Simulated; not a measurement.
Molecular dynamics of C₄HIrO₄ (part 1 of 2)

The run: molecular dynamics of C₄HIrO₄ (IrH(CO)4). Method and program: RKS PBE-d3bjatm/def2-SVP.

The geometry comes from this level: PBE-D4/def2-SVP. Figures and captions count atoms from 1; the log counts them from 0 in places.

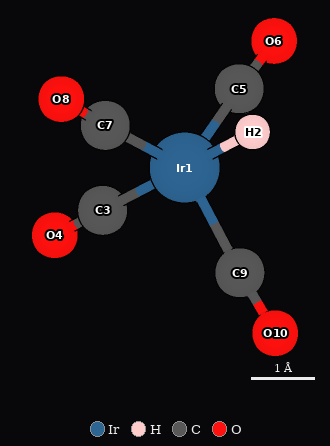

**Figure 1.** The input geometry (ball-and-stick view, seen at a tilt; atoms are numbered from 1 in the order of the input). Sticks mark near contacts. Bond lengths as drawn: C–Ir 1.95 to 1.98 Å, C–O 1.15 to 1.16 Å and H–Ir 1.64 Å.

Results in brief

```csv
quantity,value
outcome,finished
mean temperature over the second half,426 K
trajectory,"20 steps, 20 fs"
ensemble,nve
temperature in the input,1000 K
time step,1 fs
potential energy (last step),−15173.1793 eV
mean-field energy (last step),−15172.8780 eV
dispersion energy (last step),−0.3013 eV
SCF solution under orbital rotations (last step),stable
largest force (length of the vector) (last step),3.198 eV/Å
dipole moment (last step),0.74 D
hardware,"4 threads of Intel Xeon @ 2.50GHz, 54 GiB of memory available, shared host"
wall time,55 s (CPU time 3.3 min)
peak memory,0.56 GiB
```

Notes

So short a trajectory is not equilibrated.

Input file
```yaml
crystal:
  periodic: [false, false, false]
  atoms:
    - {symbol: Ir, position_ang: [-0.000730, 0.000357, 0.138122]}
    - {symbol: H, position_ang: [-0.007907, 0.004163, 1.780414]}
    - {symbol: C, position_ang: [0.006900, -0.002111, -1.842506]}
    - {symbol: O, position_ang: [0.010959, -0.002467, -2.995455]}
    - {symbol: C, position_ang: [1.930036, -0.018837, 0.389574]}
    - {symbol: O, position_ang: [3.066927, -0.030525, 0.605787]}
    - {symbol: C, position_ang: [-0.951618, 1.682870, 0.373221]}
    - {symbol: O, position_ang: [-1.511941, 2.674309, 0.579390]}
    - {symbol: C, position_ang: [-0.982291, -1.663751, 0.380425]}
    - {symbol: O, position_ang: [-1.560335, -2.643997, 0.591029]}
basis:
  gaussian: {orbitals: def2-SVP}
hamiltonian: {xc: {name: PBE}, dispersion: d3bjatm}
md: {timestep: 1 fs, n_steps: 20, ensemble: nve, temperature: 1000, initial_velocities: maxwell_boltzmann, seed: 914}
scf: {omitted_lower_state_checks: [starts]}
```

Launch command:
```bash
dft run in.yaml --threads 4 --pin off --events-out ev --progress --plain --max-ram 8704MiB
```

Log
```
Functional definition: PBE
  name "PBE"
  cite "Perdew, Burke & Ernzerhof, Phys. Rev. Lett. 77, 3865 (1996) doi:10.1103/PhysRevLett.77.3865"
  parent pbe
  parameter kappa = 0.804
  parameter beta = 0.06672455060314922
  exchange = pbe_x(kappa = kappa, mu = beta*pi^2/3)
  correlation = pbe_c(beta = beta)
these checks for a lower state are left out or cut short: starts
1556 factors; their error is unknown
mean field evaluation 1: about -15166.5912 eV, gradient 6.3e1 eV
mean field evaluation 2: about -15104.0923 eV, gradient 2.0e2 eV
mean field evaluation 4: about -15172.3302 eV, gradient 2.5e1 eV
mean field evaluation 8: about -15173.6222 eV, gradient 3.5e-1 eV
mean field evaluation 16: about -15173.5720 eV, gradient 2.0e-3 eV
mean field -15173.57196321 eV, -557.6184846314 hartree, gradient 4.0e-5 eV, S^2 0.000000; 0 other end points of the search recorded, 0 dependent functions left out
the calculation of the forces begins
reference -15173.57200227 eV, -557.6184860671 hartree; 37, 37 occupied and 112, 112 virtual orbitals, 1556 factors
md step     0: t =     0.00 fs  T =  1000.0 K  F+E_penalty+E_count = -15173.87288759 eV  E_kin = 1.034080 eV  conserved = -15172.83880760 eV  (31 SCF iters)
these checks for a lower state are left out or cut short: starts, cluster_reference, orbital_swaps, neighbouring_geometries, increment
1556 factors; their error is unknown
mean field -15173.55394344 eV, -557.6178224173 hartree, gradient 2.0e-5 eV, S^2 0.000000; 0 other end points of the search recorded, 0 dependent functions left out
[... from here on the field's lines of each further geometry are left out, up to the last ...]
md step     1: t =     1.00 fs  T =   983.1 K  F+E_penalty+E_count = -15173.85499275 eV  E_kin = 1.016619 eV  conserved = -15172.83837367 eV  (35 SCF iters, 3 dispersion substeps)
md step     2: t =     2.00 fs  T =   938.8 K  F+E_penalty+E_count = -15173.80808997 eV  E_kin = 0.970842 eV  conserved = -15172.83724756 eV  (34 SCF iters, 3 dispersion substeps)
md step     3: t =     3.00 fs  T =   883.5 K  F+E_penalty+E_count = -15173.74965311 eV  E_kin = 0.913589 eV  conserved = -15172.83606385 eV  (34 SCF iters, 3 dispersion substeps)
md step     4: t =     4.00 fs  T =   834.2 K  F+E_penalty+E_count = -15173.69804658 eV  E_kin = 0.862581 eV  conserved = -15172.83546567 eV  (35 SCF iters, 3 dispersion substeps)
md step     5: t =     5.00 fs  T =   799.7 K  F+E_penalty+E_count = -15173.66266394 eV  E_kin = 0.826952 eV  conserved = -15172.83571156 eV  (34 SCF iters, 3 dispersion substeps)
md step     6: t =     6.00 fs  T =   776.9 K  F+E_penalty+E_count = -15173.63988318 eV  E_kin = 0.803331 eV  conserved = -15172.83655194 eV  (35 SCF iters, 3 dispersion substeps)
md step     7: t =     7.00 fs  T =   753.6 K  F+E_penalty+E_count = -15173.61674229 eV  E_kin = 0.779287 eV  conserved = -15172.83745518 eV  (35 SCF iters, 3 dispersion substeps)
md step     8: t =     8.00 fs  T =   716.8 K  F+E_penalty+E_count = -15173.57914108 eV  E_kin = 0.741224 eV  conserved = -15172.83791734 eV  (35 SCF iters, 3 dispersion substeps)
md step     9: t =     9.00 fs  T =   659.7 K  F+E_penalty+E_count = -15173.51982168 eV  E_kin = 0.682169 eV  conserved = -15172.83765263 eV  (35 SCF iters, 3 dispersion substeps)
md step    10: t =    10.00 fs  T =   586.3 K  F+E_penalty+E_count = -15173.44294173 eV  E_kin = 0.606251 eV  conserved = -15172.83669034 eV  (34 SCF iters, 3 dispersion substeps)
md step    11: t =    11.00 fs  T =   510.6 K  F+E_penalty+E_count = -15173.36346804 eV  E_kin = 0.528021 eV  conserved = -15172.83544754 eV  (34 SCF iters, 3 dispersion substeps)
md step    12: t =    12.00 fs  T =   450.6 K  F+E_penalty+E_count = -15173.30051965 eV  E_kin = 0.465910 eV  conserved = -15172.83460959 eV  (35 SCF iters, 3 dispersion substeps)
md step    13: t =    13.00 fs  T =   417.9 K  F+E_penalty+E_count = -15173.26686605 eV  E_kin = 0.432165 eV  conserved = -15172.83470068 eV  (34 SCF iters, 3 dispersion substeps)
md step    14: t =    14.00 fs  T =   411.4 K  F+E_penalty+E_count = -15173.26109348 eV  E_kin = 0.425443 eV  conserved = -15172.83565037 eV  (34 SCF iters, 3 dispersion substeps)
md step    15: t =    15.00 fs  T =   417.6 K  F+E_penalty+E_count = -15173.26866961 eV  E_kin = 0.431834 eV  conserved = -15172.83683604 eV  (35 SCF iters, 3 dispersion substeps)
md step    16: t =    16.00 fs  T =   419.4 K  F+E_penalty+E_count = -15173.27129107 eV  E_kin = 0.433731 eV  conserved = -15172.83756005 eV  (34 SCF iters, 3 dispersion substeps)
md step    17: t =    17.00 fs  T =   406.3 K  F+E_penalty+E_count = -15173.25760227 eV  E_kin = 0.420134 eV  conserved = -15172.83746850 eV  (36 SCF iters, 3 dispersion substeps)
md step    18: t =    18.00 fs  T =   379.2 K  F+E_penalty+E_count = -15173.22883128 eV  E_kin = 0.392166 eV  conserved = -15172.83666547 eV  (15 SCF iters, 3 dispersion substeps)
md step    19: t =    19.00 fs  T =   349.8 K  F+E_penalty+E_count = -15173.19729826 eV  E_kin = 0.361689 eV  conserved = -15172.83560970 eV  (36 SCF iters, 3 dispersion substeps)
the calculation of the forces begins
reference -15172.87804993 eV, -557.5929837888 hartree; 37, 37 occupied and 112, 112 virtual orbitals, 1556 factors
these checks for a lower state are left out or cut short: starts
1556 factors; their error is unknown
mean field -15172.87801089 eV, -557.5929823542 hartree, gradient 1.7e-5 eV, S^2 0.000000; 0 other end points of the search recorded, 0 dependent functions left out
the calculation of the forces begins
reference -15172.87804993 eV, -557.5929837888 hartree; 37, 37 occupied and 112, 112 virtual orbitals, 1556 factors
md step    20: t =    20.00 fs  T =   333.0 K  F+E_penalty+E_count = -15173.17926889 eV  E_kin = 0.344369 eV  conserved = -15172.83489983 eV  (15 SCF iters, 3 dispersion substeps)
```

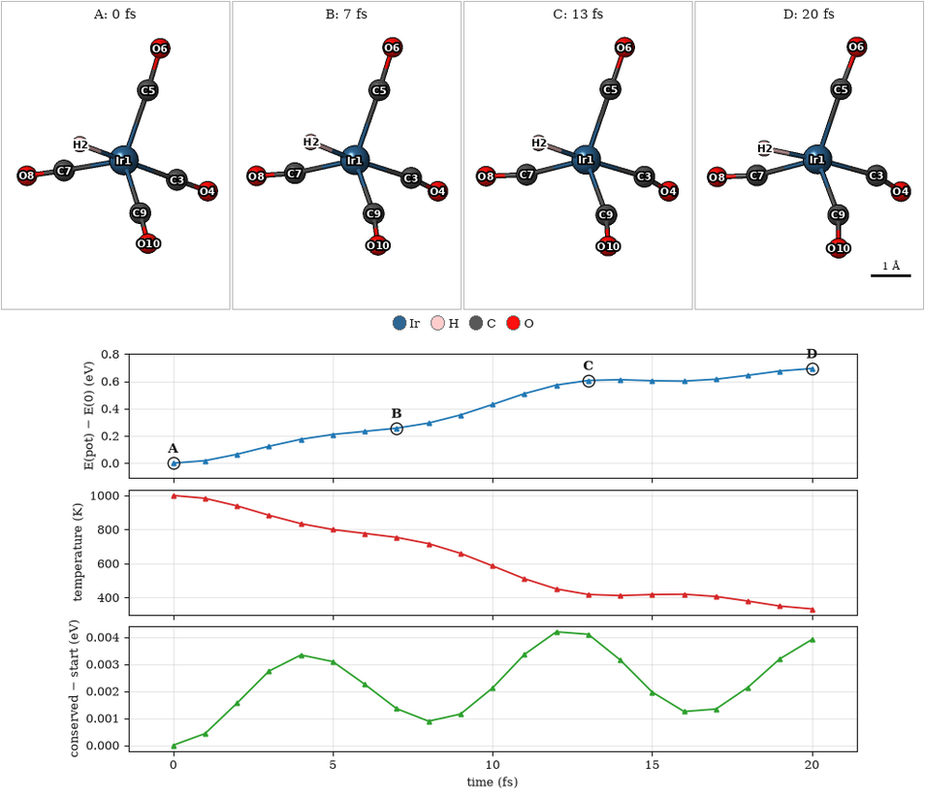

**Figure 2.** Frames of the molecular dynamics (ball-and-stick, seen at a tilt) above the curves, on which the letters mark them. The trajectory kept here has 21 frames over 20 fs. The temperature starts at 1000 K, ranges from 333 to 1000 K and averages 426 K over the second half. The potential energy ends 0.694 eV above its first value. The conserved quantity stays within 0.0042 eV. After an unweighted best fit of the last frame on the first, the root-mean-square displacement is 0.19 Å, and H2 has moved furthest (0.33 Å).

```
Total energy: -15173.17930793 eV, -557.6040548160 hartree
Atom 0 at     0.012190     0.028538     0.125945 Å, force     0.093380    -1.369346     1.969514 eV/Å
Atom 1 at    -0.228263     0.303276     1.739843 Å, force    -0.069031    -0.095079     0.030794 eV/Å
Atom 2 at     0.175856    -0.234752    -1.757580 Å, force    -0.585004     1.485341    -0.621803 eV/Å
Atom 3 at    -0.004296    -0.103096    -2.882627 Å, force     0.298664    -0.591271    -1.259081 eV/Å
Atom 4 at     1.953594    -0.108230     0.500689 Å, force     0.849405     1.224164    -0.599829 eV/Å
Atom 5 at     3.118134     0.016403     0.477070 Å, force    -1.422526    -0.599769     0.360997 eV/Å
Atom 6 at    -1.083436     1.655662     0.357593 Å, force     2.175110    -2.178169    -0.866301 eV/Å
Atom 7 at    -1.574484     2.608988     0.742630 Å, force    -1.302741     1.733118     0.511660 eV/Å
Atom 8 at    -0.990373    -1.706210     0.244097 Å, force    -1.899236    -1.593916     1.390379 eV/Å
Atom 9 at    -1.714585    -2.588326     0.559438 Å, force     1.861978     1.984926    -0.916330 eV/Å
Dipole moment:     0.011776    -0.122034    -0.092355 e Å
Checks for a lower state left out: starts
```

Trajectory as extended XYZ (Å, eV, eV/Å), 20 of the 21 frames kept, from step=0 to step=20
```
10
Properties=species:S:1:pos:R:3:forces:R:3 step=0 time_fs=0.0 energy=-15173.87289 temperature=1000.0
Ir   -0.0007    0.0004    0.1381    0.0014  -0.0020  -0.0116
H    -0.0079    0.0042    1.7804    0.0001  -0.0005   0.0181
C     0.0069   -0.0021   -1.8425    0.0006  -0.0002   0.0125
O     0.0110   -0.0025   -2.9955    0.0001  -0.0008  -0.0140
C     1.9300   -0.0188    0.3896   -0.0106  -0.0007  -0.0066
O     3.0669   -0.0305    0.6058    0.0112   0.0007   0.0044
C    -0.9516    1.6829    0.3732    0.0041  -0.0067  -0.0057
O    -1.5119    2.6743    0.5794   -0.0064   0.0108   0.0051
C    -0.9823   -1.6638    0.3804    0.0064   0.0099  -0.0071
O    -1.5603   -2.6440    0.5910   -0.0069  -0.0105   0.0049
10
Properties=species:S:1:pos:R:3:forces:R:3 step=1 time_fs=1.0 energy=-15173.85499 temperature=983.1
Ir   -0.0003    0.0023    0.1370    0.1140  -0.1753   0.0901
H     0.0023    0.0060    1.7785   -0.0532   0.0379   0.0627
C     0.0193   -0.0217   -1.8346   -0.1062   0.2063  -0.0422
O     0.0088   -0.0051   -2.9867    0.0493  -0.0806  -0.1242
C     1.9287   -0.0286    0.3969    0.4645   0.1650   0.0303
O     3.0730   -0.0265    0.5989   -0.4812  -0.0687  -0.0551
C    -0.9643    1.6849    0.3725    0.6035  -0.9313  -0.1929
O    -1.5131    2.6701    0.5881   -0.5135   0.8529   0.1756
C    -0.9781   -1.6629    0.3698   -0.6446  -0.8593   0.2775
O    -1.5707   -2.6443    0.5908    0.5676   0.8532  -0.2217
10
Properties=species:S:1:pos:R:3:forces:R:3 step=2 time_fs=2.0 energy=-15173.80809 temperature=938.8
Ir    0.0001    0.0042    0.1359    0.2237  -0.3529   0.2099
H     0.0120    0.0083    1.7773   -0.1056   0.0757   0.0982
C     0.0316   -0.0411   -1.8268   -0.2110   0.4092  -0.1503
O     0.0067   -0.0079   -2.9780    0.0975  -0.1595  -0.1891
C     1.9278   -0.0383    0.4043    0.8920   0.3335   0.0480
O     3.0789   -0.0224    0.5920   -0.9292  -0.1452  -0.0950
C    -0.9766    1.6863    0.3716    1.1284  -1.7418  -0.3721
O    -1.5146    2.6663    0.5969   -0.9495   1.5892   0.3396
C    -0.9745   -1.6627    0.3593   -1.2005  -1.5515   0.5330
O    -1.5808   -2.6441    0.5905    1.0541   1.5434  -0.4222
10
Properties=species:S:1:pos:R:3:forces:R:3 step=3 time_fs=3.0 energy=-15173.74965 temperature=883.5
Ir    0.0005    0.0060    0.1349    0.3272  -0.5344   0.3512
H     0.0207    0.0112    1.7769   -0.1554   0.1113   0.1186
C     0.0437   -0.0602   -1.8190   -0.3125   0.6050  -0.2995
O     0.0047   -0.0107   -2.9694    0.1450  -0.2373  -0.2162
C     1.9276   -0.0477    0.4117    1.2110   0.4937   0.0399
O     3.0842   -0.0185    0.5851   -1.2763  -0.2223  -0.1092
C    -0.9879    1.6862    0.3704    1.4903  -2.2735  -0.5011
O    -1.5166    2.6635    0.6059   -1.2289   2.0588   0.4555
C    -0.9718   -1.6638    0.3493   -1.6038  -1.9996   0.7365
O    -1.5902   -2.6429    0.5899    1.4034   1.9983  -0.5757
10
Properties=species:S:1:pos:R:3:forces:R:3 step=4 time_fs=4.0 energy=-15173.69805 temperature=834.2
Ir    0.0010    0.0079    0.1338    0.4207  -0.7175   0.5145
H     0.0279    0.0153    1.7777   -0.2012   0.1432   0.1197
C     0.0555   -0.0788   -1.8115   -0.4090   0.7901  -0.4689
O     0.0027   -0.0137   -2.9609    0.1918  -0.3131  -0.2212
C     1.9284   -0.0567    0.4191    1.3793   0.6346   0.0043
O     3.0887   -0.0147    0.5781   -1.4836  -0.2925  -0.0964
C    -0.9981    1.6843    0.3689    1.6297  -2.4051  -0.5411
O    -1.5194    2.6620    0.6152   -1.2941   2.1424   0.4843
C    -0.9704   -1.6664    0.3399   -1.8200  -2.1740   0.8727
O    -1.5987   -2.6406    0.5890    1.5864   2.1919  -0.6679
```
